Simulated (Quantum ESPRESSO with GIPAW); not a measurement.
# Chemical-shift anisotropy of ¹⁵N in CNSCl₂F₅

CNSCl₂F₅, triclinic, space group P1̄ (No. 2). GIPAW with PBEsol, as programmed for Quantum ESPRESSO, gave the shielding tensors, after the atoms had been relaxed in the given cell. The plot shows what the N site would give in a powder that doesn't spin, from the shielding tensor alone; couplings to other nuclei are left out, and 4.3 ppm of broadening is added. No reference line is used, so all values count from the isotropic shift.

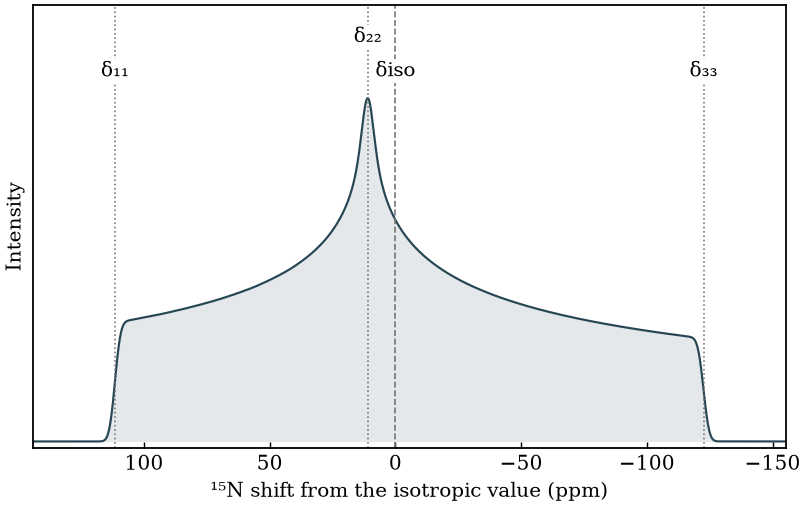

## Questions

1. At which shifts do the tensor's principal values lie?
2. Where would the line stand under fast magic-angle spinning?
3. How large is the span?

## Answers

1. 111.6, 11.0 and −122.6 ppm: the two ends and the peak between them.
2. At zero, their mean.
3. 234.2 ppm.

Each N atom has one S and one C at 1.27 to 1.70 Å. The run says nothing on whether this crystal structure is the stable one.

Unless a measurement is named, the values are calculated.

Wall times in the study that this comes from, which may hold more runs than are used here (PBEsol, CSNCl2F5, 20 atoms, k-mesh 3×2×2, cutoff 55 Ry), all on 4 MPI ranks of Arm Neoverse V1, shared host:

| program | run | wall time |
| --- | --- | --- |
| Quantum ESPRESSO's pw.x | SCF | 2.3 min |
| Quantum ESPRESSO's gipaw.x | NMR shieldings | 23 min |

Each time is that of one step. Some steps read the files of earlier runs, which need not all be listed here.

[This study's Quantum ESPRESSO runs used a patched development version (8.0dev).]
